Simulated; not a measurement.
# Trilayer T-MgI2: surface electronic structure, part 2 of 4

Wanted: the bands by layer, the work function or ionisation potential, and valence spectra of trilayer T-MgI2.

DFT, PBEsol, plane-wave PAW, default files, scalar-relativistic (the session's first sound run).

So far, gap on the k-mesh (eV): step 2 (the crystal that the slab is cut from) 3.44.

## 3. Relaxation

System of this step: MgI2. The cell holds 9 atoms: 6 I and 3 Mg. Its edges and angles: a = 4.140 Å, b = 4.140 Å, c = 32.200 Å, α = 90.0°, β = 90.0°, γ = 120.0°. It derives from MgI2. How the cell was made: sheets cut from a layered crystal; 3 sheets. Regions: L1, 1 atom (1 I); L2, 1 atom (1 Mg); L3, 1 atom (1 I); mid, 1 atom (1 Mg); rest, 5 atoms (4 I and 1 Mg). Vacuum lies along c.

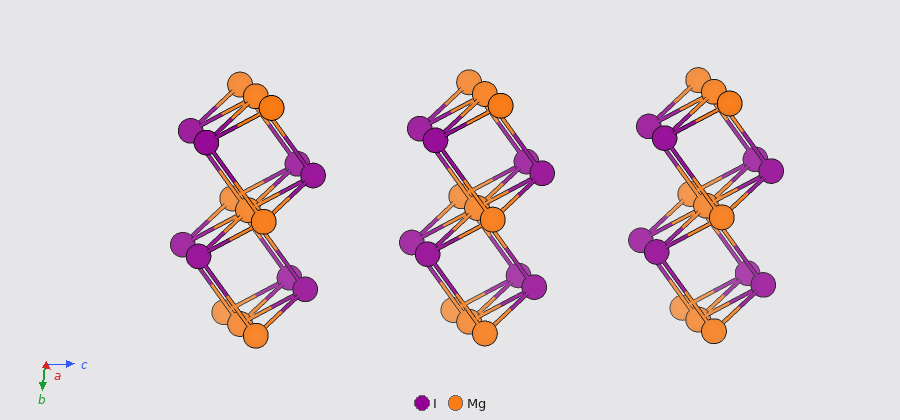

The cell of this step (iodine purple, magnesium orange). 2×2×1 cells are drawn. Some periodic images of atoms are drawn too.

The cut or typed positions aren't at rest, and spectra shift with geometry, so the relaxation comes first. A dispersion term is on, which sets the spacing of the sheets.

Contents of input.yaml:

```yaml
crystal:
  lattice:
    - [4.14, 0.0, 0.0]
    - [-2.07, 3.585345172, 0.0]
    - [0.0, 0.0, 32.2]
  atoms:
    - { symbol: I, position: [0.333333333, 0.666666667, 0.767080745] }
    - { symbol: Mg, position: [0.0, 0.0, 0.713664596] }
    - { symbol: I, position: [0.666666667, 0.333333333, 0.660248447] }
    - { symbol: I, position: [0.333333333, 0.666666667, 0.553416149] }
    - { symbol: Mg, position: [0.0, 0.0, 0.5] }
    - { symbol: I, position: [0.666666667, 0.333333333, 0.446583851] }
    - { symbol: I, position: [0.333333333, 0.666666667, 0.339751553] }
    - { symbol: Mg, position: [0.0, 0.0, 0.286335404] }
    - { symbol: I, position: [0.666666667, 0.333333333, 0.232919255] }
kpoints:
  mp_grid: { grid: [6, 6, 1] }
scf:
  occupations: { method: fermi_dirac, width: 0.02 }
  n_extra_bands: 9
hamiltonian:
  xc: pbesol
  pseudopotentials: { kind: paw }
  dispersion: d3bj
output:
  forces: true
  write_potential: true
  volumetric_format: []
relax:
  f_tol: 0.03
  max_steps: 45
```

Run with:

```console
dft run input.yaml --threads 4 --pin off --max-ram 12288MiB --backend cpu --events-out ev --progress --plain --runs-dir out
```

Numbers of over 12 decimals in the logs are rounded to 6 here.

Output:

```text
[...]
Crystal: 9 atoms, lattice volume = 477.955 Å³
Basis set: ecut = 420 eV, 9179 PW (Γ), exchange–correlation on 60×60×432 points (8 copies of the dense FFT grid, shifted against one another)
Bands: 75, of which v1, the nominal top of the filled ones, is band 66 counted from 1 (65 counted from 0)
Symmetry: 12 space group operations
[...]
k-points: 7 of 36
[...]
SCF iter   1: F=—  HF=-50341.677537 eV  |F-HF|=—  |Δ(HF+E_count)|=         —  Δρ=1.71e-3  dr2=1.77e-2  ethr=1.77e-3  ⟨swp⟩=14.1  Hψ=2754  notcnv=0
[...]
SCF iter   6: F=-50341.675189 eV  HF=-50341.675188 eV  |F-HF|=6.84e-7  |Δ(HF+E_count)|=   9.99e-7  Δρ=1.20e-5  dr2=1.32e-6  ethr=1.52e-8  ⟨swp⟩=9.7  Hψ=3871  notcnv=0
SCF 1 converged in 6 iterations: F = -50341.675189 eV  dr2 = 1.32e-6
[...]
relax step   1: F+E_penalty+E_count = -50341.67518859 eV  Δ(F+E_penalty+E_count) = +0.000e0 eV  max|allowed force component| = 3.266e-1 eV/Å  Δτ_max = 0.0000 Å  (6 SCF iters, dr2 threshold 2.25e-5 eV, accepted)
[...]
iter 1 solved again at ethr=4.22e-5 eV; its pass at ethr=3.10e-3 eV (dr2=5.56e-2 eV) is discarded
[...]
SCF iter   6: F=-50341.733148 eV  HF=-50341.733148 eV  |F-HF|=5.46e-7  |Δ(HF+E_count)|=   3.83e-6  Δρ=9.72e-6  dr2=5.80e-7  ethr=5.05e-9  ⟨swp⟩=11.6  Hψ=4478  notcnv=0
SCF 2 converged in 6 iterations: F = -50341.733148 eV  dr2 = 5.80e-7
[...]
relax step   2: F+E_penalty+E_count = -50341.73314820 eV  Δ(F+E_penalty+E_count) = -5.796e-2 eV  max|allowed force component| = 1.951e-1 eV/Å  Δτ_max = 0.1931 Å  (6 SCF iters, dr2 threshold 6.67e-6 eV, accepted)
SCF iter   1: F=—  HF=-50341.765484 eV  |F-HF|=—  |Δ(HF+E_count)|=         —  Δρ=3.80e-3  dr2=4.78e-2  ethr=7.77e-4  ⟨swp⟩=8.3  Hψ=1592  notcnv=0  defer=12
[...]
SCF iter   6: F=-50341.768771 eV  HF=-50341.768771 eV  |F-HF|=1.01e-8  |Δ(HF+E_count)|=   3.95e-7  Δρ=1.71e-5  dr2=7.73e-7  ethr=1.80e-9  ⟨swp⟩=9.4  Hψ=3950  notcnv=0
SCF 3 converged in 6 iterations: F = -50341.768771 eV  dr2 = 7.73e-7
relax step   3: F+E_penalty+E_count = -50341.76877144 eV  Δ(F+E_penalty+E_count) = -3.562e-2 eV  max|allowed force component| = 3.311e-2 eV/Å  Δτ_max = 0.1934 Å  (6 SCF iters, dr2 threshold 2.38e-6 eV, accepted)
[...]
relax step   4: F+E_penalty+E_count = -50341.77197015 eV  Δ(F+E_penalty+E_count) = -3.199e-3 eV  max|allowed force component| = 3.911e-2 eV/Å  Δτ_max = 0.1408 Å  (6 SCF iters, accepted)
SCF iter   1: F=—  HF=-50341.772678 eV  |F-HF|=—  |Δ(HF+E_count)|=         —  Δρ=1.00e-3  dr2=3.06e-3  ethr=2.24e-5  ⟨swp⟩=6.9  Hψ=1416  notcnv=0  defer=20
[...]
SCF iter   6: F=-50341.772979 eV  HF=-50341.772979 eV  |F-HF|=6.91e-10  |Δ(HF+E_count)|=   4.61e-9  Δρ=1.43e-6  dr2=1.57e-8  ethr=7.58e-11  ⟨swp⟩=10.0  Hψ=3418  notcnv=0
SCF 5 converged in 6 iterations: F = -50341.772979 eV  dr2 = 1.57e-8
relax step   5: F+E_penalty+E_count = -50341.77297890 eV  Δ(F+E_penalty+E_count) = -1.009e-3 eV  max|allowed force component| = 7.039e-3 eV/Å  Δτ_max = 0.0443 Å  (6 SCF iters, accepted)
NSCF: frozen V_eff on 7 k-points
the band table was solved once a step of the walk had ended and its energy, with any forces and stress, was formed, with the checks that follow a solve (2791 applications of the Hamiltonian). They found nothing against the state; the energy, forces and stress were not computed again (output.eigenvalues in the input reference)
SCF converged after 6 iterations
Free energy (F): -50341.772979 eV
[...]
Internal energy: -50341.772979 eV  (E = F + TS)
E sigma→0 (E₀):  -50341.772979 eV
Fermi energy:    2.607378 eV
[...]
--- Forces (eV/Å), atoms counted from 1 ---
  atom   1  I      0.00000000    -0.00000000     0.00452737
  atom   2  Mg     0.00000000     0.00000000    -0.00703934
  atom   3  I      0.00000000     0.00000000     0.00002999
  atom   4  I      0.00000000    -0.00000000     0.00074273
  atom   5  Mg    -0.00000000     0.00000000     0.00000000
  atom   6  I      0.00000000     0.00000000    -0.00074273
  atom   7  I      0.00000000    -0.00000000    -0.00002999
  atom   8  Mg     0.00000000    -0.00000000     0.00703934
  atom   9  I      0.00000000     0.00000000    -0.00452737
  max |Σ_I F_I| component: 1.73e-18 eV/Å
--- Band table (eV; the first three rows and the last of 7) ---
  k-point 0: bands = [... 62 lower, 0.7353, 0.7752, 0.7752, 0.8517, 4.6370, 4.9816, 5.3938, 5.4787, ... 5 higher]
  k-point 1: bands = [... 62 lower, 0.5378, 0.6519, 0.7263, 0.8291, 5.4047, 5.5082, 5.6237, 6.1676, ... 5 higher]
  k-point 2: bands = [... 62 lower, 0.3231, 0.4064, 0.4212, 0.5162, 4.6406, 4.8365, 4.9649, 5.8979, ... 5 higher]
  k-point 6: bands = [... 62 lower, -0.0086, -0.0086, 0.3300, 0.3300, 4.7759, 5.2052, 5.6889, 6.7636, ... 5 higher]
--- Relaxed structure (5 steps of the walk, 5 accepted, 0 SCFs on fresh bases) ---
  F+E_penalty+E_count = -50341.77297890 eV   max|allowed force component| = 7.039e-3 eV/Å
  atoms:
    - { symbol: I, position: [0.333333, 0.666667, 0.753687] }
    - { symbol: Mg, position: [-1.8674572718524196e-18, -3.734914543704837e-18, 0.702427] }
    - { symbol: I, position: [0.666667, 0.333333, 0.651288] }
    - { symbol: I, position: [0.333333, 0.666667, 0.551010] }
    - { symbol: Mg, position: [0, 0, 0.5] }
    - { symbol: I, position: [0.666667, 0.333333, 0.448990] }
    - { symbol: I, position: [0.333333, 0.666667, 0.348712] }
    - { symbol: Mg, position: [1.8674572718524173e-18, 3.7349145437048354e-18, 0.297573] }
    - { symbol: I, position: [0.666667, 0.333333, 0.246313] }
```

It took 10 s on 4 threads of Intel Xeon Platinum 8488C (Sapphire Rapids), shared host; peak memory 1.3 GiB; 40 s of CPU time.

The steps of the relaxation:

```
step  energy less that of the first step (eV)  largest force component (eV/Å)
   1                                   0.0000                          0.3266
   2                                  -0.0580                          0.1951
   3                                  -0.0936                          0.0331
   4                                  -0.0968                          0.0391
   5                                  -0.0978                          0.0070
```

Forces are held to the 12 operations that the run works with; a distortion that breaks them can't arise in this run.

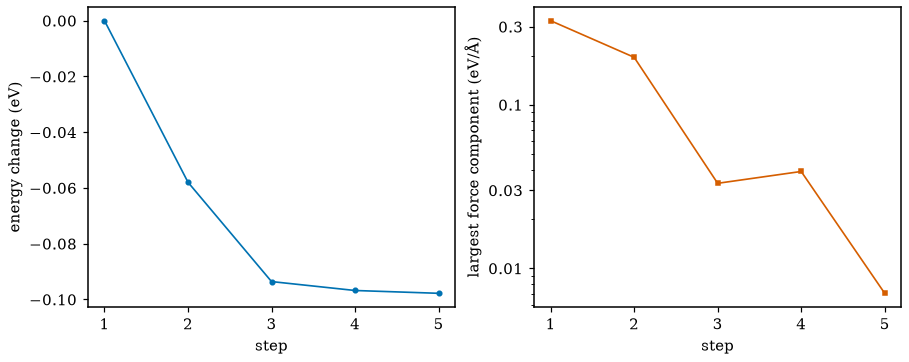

Energy and largest force along the relaxation.

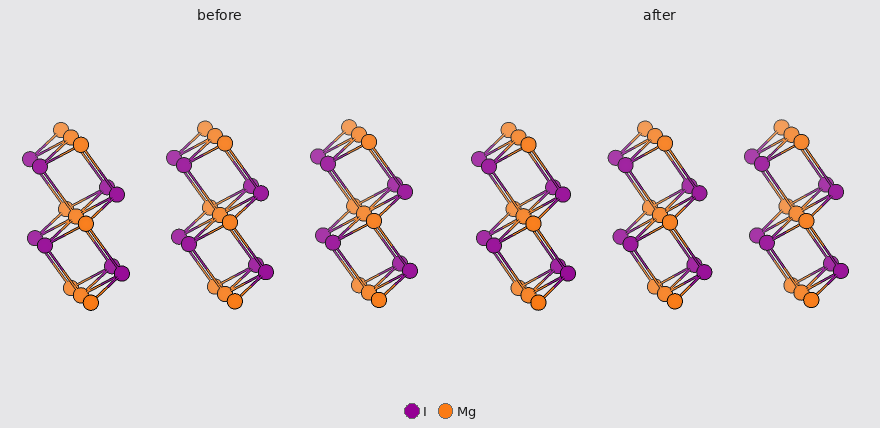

Before and after, at one scale.

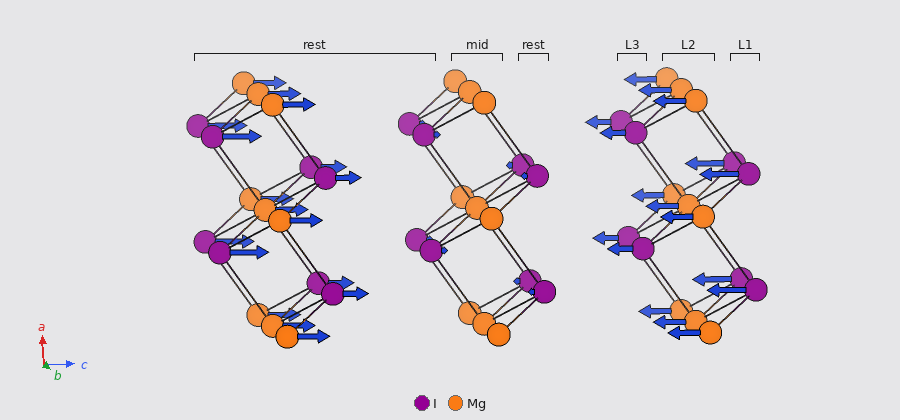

Displacements in the relaxation, exaggerated; the longest in the cell stands for 0.43 Å. 2×2×1 cells are drawn. Some periodic images of atoms are drawn too.

The atoms that moved most (Å):

```
atom     dx     dy      dz  length
  I1  0.000  0.000  -0.431   0.431
  I9  0.000  0.000   0.431   0.431
 Mg8  0.000  0.000   0.362   0.362
 Mg2  0.000  0.000  -0.362   0.362
  I3  0.000  0.000  -0.289   0.289
  I7  0.000  0.000   0.289   0.289
  I4  0.000  0.000  -0.077   0.077
  I6  0.000  0.000   0.077   0.077
```

Numbers from this step:

* free energy: -50341.7730 eV
* Fermi energy: 2.607 eV
* gap on the k-mesh: 3.522 eV
* ionisation potential, upper face: 6.321 eV
* upper vacuum level less the lowest empty level (Kohn–Sham affinity): 2.799 eV
* ionisation potential, lower face: 6.321 eV

The relaxation ends 11 meV an atom lower, with a largest force component of 0.0070 eV/Å.

## 4. Bands by layer

This is the main run. States are solved along the surface zone's path and weighed by where they lie along the normal, since photoemission sees the top layers.

Contents of input.yaml:

```yaml
crystal:
  lattice:
    - [4.1400000002, 0.0, 0.0]
    - [-2.0700000001, 3.5853451718, 0.0]
    - [0.0, 0.0, 32.2]
  atoms:
    - { symbol: I, position: [0.3333333333, 0.6666666667, 0.7536865511] }
    - { symbol: Mg, position: [0.0, 0.0, 0.7024271713] }
    - { symbol: I, position: [0.6666666667, 0.3333333333, 0.6512883622] }
    - { symbol: I, position: [0.3333333333, 0.6666666667, 0.5510101479] }
    - { symbol: Mg, position: [0.0, 0.0, 0.5] }
    - { symbol: I, position: [0.6666666667, 0.3333333333, 0.4489898521] }
    - { symbol: I, position: [0.3333333333, 0.6666666667, 0.3487116378] }
    - { symbol: Mg, position: [0.0, 0.0, 0.2975728287] }
    - { symbol: I, position: [0.6666666667, 0.3333333333, 0.2463134489] }
kpoints:
  mp_grid: { grid: [6, 6, 1] }
scf:
  occupations: { method: fermi_dirac, width: 0.02 }
  n_extra_bands: 16
hamiltonian:
  xc: pbesol
  pseudopotentials: { kind: paw }
output:
  forces: true
  write_potential: true
  volumetric_format: []
  efg: { contact_densities: true }
  dos:
    projected: true
    de: 0.05
    e_range: [-30, 12]
    method: { smearing: { sigma: 0.12, scheme: gaussian } }
  eigenstates:
    kpoints:
      - [0.33333333, 0.33333333, 0.0]
      - [0.31666667, 0.31666667, 0.0]
      - [0.3, 0.3, 0.0]
      - [0.28333333, 0.28333333, 0.0]
      - [0.26666667, 0.26666667, 0.0]
      - [0.25, 0.25, 0.0]
      # [... 40 more points ...]
      - [0.36666667, 0.26666667, 0.0]
      - [0.35, 0.3, 0.0]
    e_range: [-8.0, 6.0]
    unfold:
      supercell_matrix: [[1, 0, 0], [0, 1, 0], [0, 0, 1]]
      layers:
        axis: 3
        edges: [0.12209, 0.323142, 0.423171, 0.576829, 0.676858, 0.877909]
```

Output:

```text
[...]
Crystal: 9 atoms, lattice volume = 477.955 Å³
Basis set: ecut = 420 eV, 9179 PW (Γ), exchange–correlation on 60×60×432 points (8 copies of the dense FFT grid, shifted against one another)
Bands: 82, of which v1, the nominal top of the filled ones, is band 66 counted from 1 (65 counted from 0)
Symmetry: 12 space group operations
[...]
k-points: 7 of 36
[...]
SCF iter   1: F=—  HF=-50339.405026 eV  |F-HF|=—  |Δ(HF+E_count)|=         —  Δρ=1.71e-3  dr2=1.80e-2  ethr=1.77e-3  ⟨swp⟩=12.3  Hψ=3084  notcnv=0  defer=21
[...]
SCF iter   8: F=-50339.403240 eV  HF=-50339.403240 eV  |F-HF|=2.04e-9  |Δ(HF+E_count)|=   6.41e-8  Δρ=6.80e-7  dr2=6.30e-9  ethr=5.50e-11  ⟨swp⟩=11.0  Hψ=3475  notcnv=0
SCF 1 converged in 8 iterations: F = -50339.403240 eV  dr2 = 6.30e-9
[...]
SCF converged after 8 iterations
an eigenvalue changed by more than its tolerance at an iteration that met the thresholds in force, so the SCF went on 1 time: the last check found none over its tolerance
Free energy (F): -50339.403240 eV
[...]
Internal energy: -50339.403240 eV  (E = F + TS)
E sigma→0 (E₀):  -50339.403240 eV
Fermi energy:    2.607327 eV
[...]
--- Forces (eV/Å), atoms counted from 1 ---
  atom   1  I      0.00000000     0.00000000     0.07209560
  atom   2  Mg     0.00000000    -0.00000000     0.03155205
  atom   3  I      0.00000000    -0.00000000     0.03248054
  atom   4  I     -0.00000000     0.00000000    -0.00758958
  atom   5  Mg     0.00000000     0.00000000     0.00000000
  atom   6  I      0.00000000    -0.00000000     0.00758958
  atom   7  I      0.00000000     0.00000000    -0.03248054
  atom   8  Mg     0.00000000     0.00000000    -0.03155205
  atom   9  I      0.00000000    -0.00000000    -0.07209560
  max |Σ_I F_I| component: 2.31e-18 eV/Å
[...]
atom   1  I  V_zz =    -5.724802   η = 0.0000   by run symmetry: allowed
            electrostatic potential = -8882.166810 V   contact ρ = 1601676.821782 e/Å³
  atom   2  Mg V_zz =    +0.022507   η = 0.0000   by run symmetry: allowed
            electrostatic potential = -1095.209764 V   contact ρ = 7762.441203 e/Å³
  atom   3  I  V_zz =    -5.911203   η = 0.0000   by run symmetry: allowed
            electrostatic potential = -8882.135461 V   contact ρ = 1601678.904086 e/Å³
  atom   4  I  V_zz =    -6.071085   η = 0.0000   by run symmetry: allowed
            electrostatic potential = -8882.133781 V   contact ρ = 1601678.887147 e/Å³
  atom   5  Mg V_zz =    +0.039037   η = 0.0000   by run symmetry: allowed
            electrostatic potential = -1095.217183 V   contact ρ = 7762.467194 e/Å³
  atom   6  I  V_zz =    -6.071085   η = 0.0000   by run symmetry: allowed
            electrostatic potential = -8882.133781 V   contact ρ = 1601678.887147 e/Å³
  atom   7  I  V_zz =    -5.911203   η = 0.0000   by run symmetry: allowed
            electrostatic potential = -8882.135461 V   contact ρ = 1601678.904086 e/Å³
  atom   8  Mg V_zz =    +0.022507   η = 0.0000   by run symmetry: allowed
            electrostatic potential = -1095.209764 V   contact ρ = 7762.441203 e/Å³
  atom   9  I  V_zz =    -5.724802   η = 0.0000   by run symmetry: allowed
            electrostatic potential = -8882.166810 V   contact ρ = 1601676.821782 e/Å³
--- Band table (eV; the first three rows and the last of 7) ---
  k-point 0: bands = [... 62 lower, 0.7353, 0.7752, 0.7752, 0.8516, 4.6370, 4.9816, 5.3937, 5.4786, ... 12 higher]
  k-point 1: bands = [... 62 lower, 0.5377, 0.6519, 0.7263, 0.8290, 5.4046, 5.5081, 5.6236, 6.1675, ... 12 higher]
  k-point 2: bands = [... 62 lower, 0.3230, 0.4064, 0.4211, 0.5162, 4.6405, 4.8365, 4.9649, 5.8978, ... 12 higher]
  k-point 6: bands = [... 62 lower, -0.0086, -0.0086, 0.3299, 0.3299, 4.7758, 5.2052, 5.6888, 6.7635, ... 12 higher]
```

It took 18 s on 4 threads; peak memory 1.8 GiB; 69 s of CPU time.

This step gave:

```yaml
free_energy: -50339.4032 eV
ionisation_potential_upper_face: 6.278 eV
upper_vacuum_level_less_the_lowest_empty_level_kohn_sham_affinity: 2.811 eV
ionisation_potential_lower_face: 6.278 eV
gap_on_the_path: 3.467 eV
```

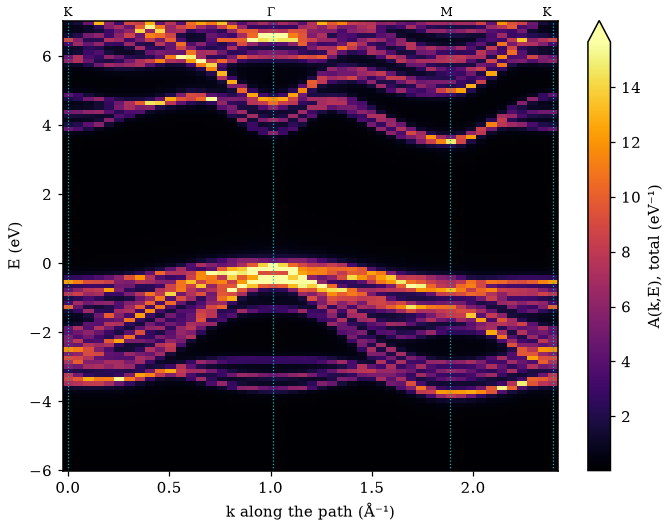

A(k,E), total over k along the path and E. Zero: valence-band maximum.

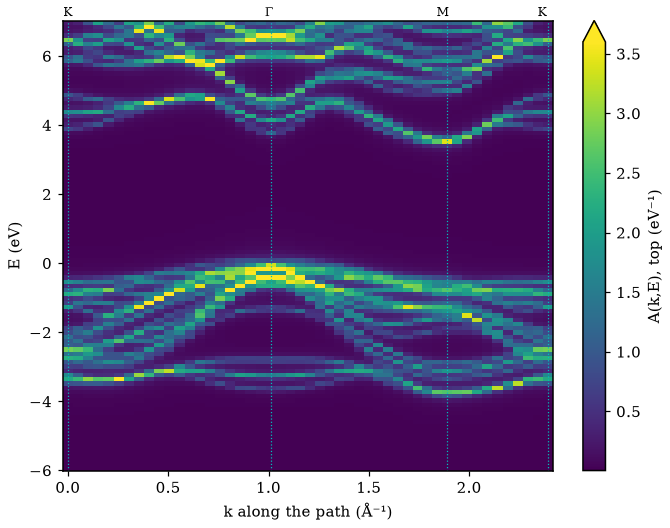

A(k,E), top over k along the path and E. Zero: valence-band maximum.

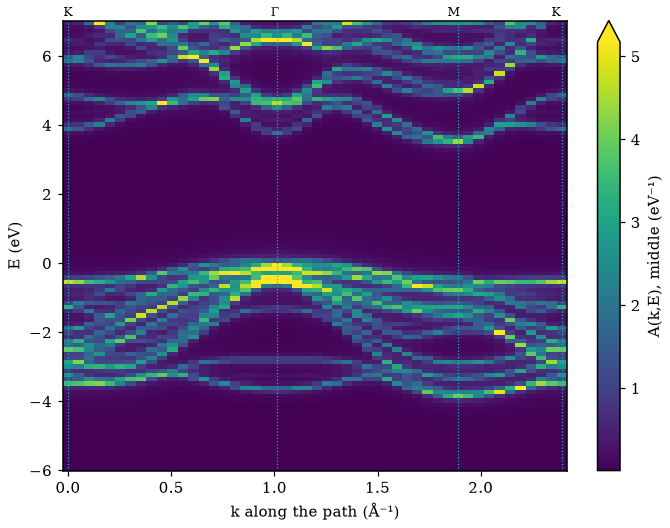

A(k,E), middle over k along the path and E. Zero: valence-band maximum.

(Continued in part 3 of 4.)

[Logs are printed without paths, hosts, clocks, repeated set-up lines and the standing remarks that a program may print on its own settings, such as how far it seeks lower states.]

[Hosts, paths, dates, database ids (printed as entryN), source tags and the programs' standing remarks are cut or masked in the printed files.]

[Maps of the electrostatic potential energy from the program leave out the sawtooth potential of an applied field or a dipole correction, so their vacuum need not be flat; work functions include it.]
